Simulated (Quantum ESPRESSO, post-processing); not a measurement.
# SiC (zinc blende type): gap and tunnelling decay against the lattice constant, part 2 of 2

How does squeezing or stretching SiC (zinc blende type) change its quality as a tunnel barrier?

Quantum ESPRESSO 7.5; plane-wave DFT, PBE, GBRV ultrasoft pseudopotentials.

So far. Step 6 (Ground state, a = 4.249 Å): The run needed 9 iterations to bring the estimated error under 1e-09 Ry.

### 17. Complex bands with pwcond.x, a = 4.577 Å

The input, a7.cbs.in:

```
&inputcond
  outdir = './out'
  prefixl = 'a7.scf'
  band_file = 'a7.cbs'
  ikind = 0
  ewind = 4.0
  epsproj = 1e-05
  nz1 = 7
  energy0 = 4.5
  denergy = -0.1
/
3
  0.00000000 0.00000000 1.00000000
  0.50000000 0.00000000 1.00000000
  0.50000000 0.50000000 1.00000000
56
```

Started as:

```console
$ OMP_NUM_THREADS=1 mpirun -n 4 pwcond.x -in a7.cbs.in > a7.cbs.out
```

Run time: 87 s. Hardware: 4 MPI ranks of Intel Xeon at 2.70GHz, shared host; peak memory 0.26 GiB.

This step gave:

| Item | Value |
| --- | --- |
| peak of the smallest κ at the zone centre | 0.251 Å⁻¹ |

### 18. Ground state, a = 4.643 Å

The input, a8.scf.in:

```
&control
  prefix = 'a8.scf'
  outdir = './out'
  pseudo_dir = './pseudo'
  calculation = 'scf'
  tprnfor = .true.
/
&system
  ibrav = 0
  nat = 4
  ntyp = 2
  ecutwfc = 40
  ecutrho = 200
  occupations = 'fixed'
  nbnd = 12
/
&electrons
  conv_thr = 1e-09
  mixing_beta = 0.6
  electron_maxstep = 120
/
ATOMIC_SPECIES
  Si  28.0850  si_pbe_v1.uspp.F.UPF
  C   12.0110  c_pbe_v1.2.uspp.F.UPF
CELL_PARAMETERS angstrom
  3.28309678504914 0.00000000000000 0.00000000000000
  0.00000000000000 3.28309678504914 0.00000000000000
  0.00000000000000 0.00000000000000 4.64300000000000
ATOMIC_POSITIONS crystal
  Si  0.000000000000 0.000000000000 0.000000000000
  C   0.500000000000 0.000000000000 0.250000000000
  Si  0.500000000000 0.500000000000 0.500000000000
  C   0.000000000000 0.500000000000 0.750000000000
K_POINTS automatic
  8 8 6 0 0 0
```

Started as:

```console
$ OMP_NUM_THREADS=1 mpirun -n 4 pw.x -nk 4 -in a8.scf.in > a8.scf.out
```

It took 6 s on 4 MPI ranks; peak memory 0.29 GiB.

Read from the output:

| Quantity | Value |
| --- | --- |
| free energy | -573.8638 eV |
| valence top, on the run's zero | 7.234 eV |
| conduction bottom, on the run's zero | 8.747 eV |
| gap by band count | 1.513 eV |

### 19. Complex band structure, a = 4.643 Å

a8.cbs.in is the input of step 17 with these lines changed:

```diff
@@ -2,4 +2,4 @@
   outdir = './out'
-  prefixl = 'a7.scf'
-  band_file = 'a7.cbs'
+  prefixl = 'a8.scf'
+  band_file = 'a8.cbs'
   ikind = 0
```

Started as:

```console
$ OMP_NUM_THREADS=1 mpirun -n 4 pwcond.x -in a8.cbs.in > a8.cbs.out
```

Wall time 76 s (4 MPI ranks); peak memory 0.26 GiB; 5 min of CPU time.

This step gave:

| Quantity | Value |
| --- | --- |
| peak of the smallest κ at the zone centre | 0.243 Å⁻¹ |
| energy of the peak at the zone centre | 1.2 eV |
| peak of the smallest κ at (1/2, 0) | 0.3 Å⁻¹ |

K across = (0, 0) in the cell's reciprocal vectors; values within 0.0025 1/Å of each other count once, columns are sorted by size at each energy, a dash where no further value was kept. Table of Im kz of the slowest decaying states by energy, zero at the highest filled level of the SCF mesh:

```csv
energy (eV),decay 1 (Å⁻¹),decay 2 (Å⁻¹),decay 3 (Å⁻¹)
-1.000,0.695,1.11,1.95
-0.500,0.622,1.05,1.91
0.000,0.017,0.54,0.983
0.500,0.176,0.258,0.443
1.000,0.23,0.317,0.34
1.500,0.05,0.257,0.387
2.000,0.266,0.414,0.658
2.500,0.259,0.427,0.55
3.000,0.235,0.419,0.428
3.500,0.186,0.226,0.419
4.000,0.068,0.398,1.55
4.500,0.366,1.51,1.57
```

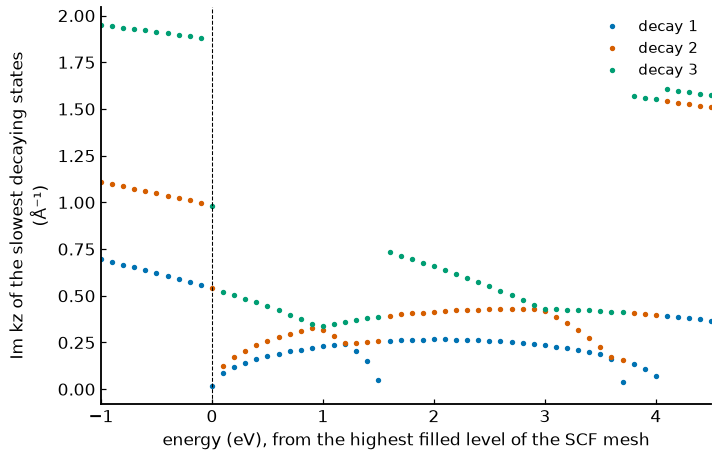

Im kz of the slowest decaying states, plotted against energy.

### 20. The series side by side

Energy, gap and decay by lattice constant:

```csv
a (Å),energy over the lowest (eV a cell),gap on the mesh (eV),slowest κ at mid-gap (1/Å),at k across,peak of κ at the zone centre (1/Å)
4.117,1.070,1.20,0.174,"(1/2, 1/2)",0.275
4.183,0.572,1.25,0.179,"(1/2, 1/2)",0.275
4.249,0.241,1.30,0.183,"(1/2, 1/2)",0.274
4.314,0.057,1.34,0.188,"(1/2, 1/2)",0.277
4.380,0.000,1.38,0.192,"(1/2, 1/2)",0.268
4.446,0.056,1.42,0.196,"(1/2, 1/2)",0.268
4.511,0.209,1.45,0.199,"(1/2, 1/2)",0.257
4.577,0.450,1.49,0.202,"(1/2, 1/2)",0.251
4.643,0.765,1.51,0.205,"(1/2, 1/2)",0.243
```

### 21. The arithmetic

Through 10 Å of barrier T ∝ exp(−2κd) is exp(−20 × 0.174) = 0.031 at a = 4.117 Å and exp(−20 × 0.205) = 0.017 at 4.643 Å, interfaces aside.

### 22. Outcome

```json
{
  "lattice constant of least energy": "4.379 Å",
  "at a = 4.117 Å: gap, slowest decay at mid-gap": "1.20 eV, 0.174 1/Å",
  "at a = 4.183 Å: gap, slowest decay at mid-gap": "1.25 eV, 0.179 1/Å",
  "at a = 4.249 Å: gap, slowest decay at mid-gap": "1.30 eV, 0.183 1/Å",
  "at a = 4.314 Å: gap, slowest decay at mid-gap": "1.34 eV, 0.188 1/Å",
  "at a = 4.380 Å: gap, slowest decay at mid-gap": "1.38 eV, 0.192 1/Å",
  "at a = 4.446 Å: gap, slowest decay at mid-gap": "1.42 eV, 0.196 1/Å",
  "at a = 4.511 Å: gap, slowest decay at mid-gap": "1.45 eV, 0.199 1/Å",
  "at a = 4.577 Å: gap, slowest decay at mid-gap": "1.49 eV, 0.202 1/Å",
  "at a = 4.643 Å: gap, slowest decay at mid-gap": "1.51 eV, 0.205 1/Å"
}
```

At a = 4.380 Å, the point nearest the energy minimum, the gap is 1.38 eV and the slowest state decays with κ = 0.192 1/Å at mid-gap (PBE, GBRV ultrasoft). A third-order Birch-Murnaghan fit puts the least energy at a = 4.379 Å. As the lattice grows from 4.12 to 4.64 Å the gap rises (1.20 to 1.51 eV) and the slowest decay at mid-gap rises (0.174 to 0.205 1/Å). Of the three points across the current, the slowest decay belongs to (1/2, 1/2) throughout. In a two-band model κ at mid-gap is 0.5123 √(m* E_g/4) with m* in electron masses; the values here ask for m* of 0.39 to 0.42, while κ/E_g runs from 0.136 to 0.146 1/(Å eV). κ at mid-gap is interpolated between grid points. Where the gap is indirect this mass is a fitting number, not a band mass. The strain is hydrostatic. Only three points across the current were solved, and the gap is that of the SCF mesh. A semilocal gap is too small, and so are decay constants deep inside it.

Comparison with the measured values:

| quantity | measured | PBE GBRV ultrasoft, Quantum ESPRESSO |
| --- | --- | --- |
| band gap (gap on the k-mesh) (eV) | 2.4 | 1.38 (-1.02 eV) |

Measured values from pmc:7200658 (2020).

Verdict: The band gap is off by -1.02 eV. Local and semilocal functionals usually give gaps below the measured ones. The computed gap is read on a k-mesh, which can miss the band edges. Zero-point and thermal motion shift the measured gap.

[Logs are printed without paths, hosts, clocks, repeated set-up lines and the standing remarks that a program may print on its own settings, such as how far it seeks lower states.]

[Hosts, paths, dates, database ids (printed as entryN), source tags and the programs' standing remarks are cut or masked in the printed files.]

[Maps of the electrostatic potential energy from the unnamed code leave out the sawtooth potential of an applied field or a dipole correction, so their vacuum need not be flat; planar profiles and work functions include it.]
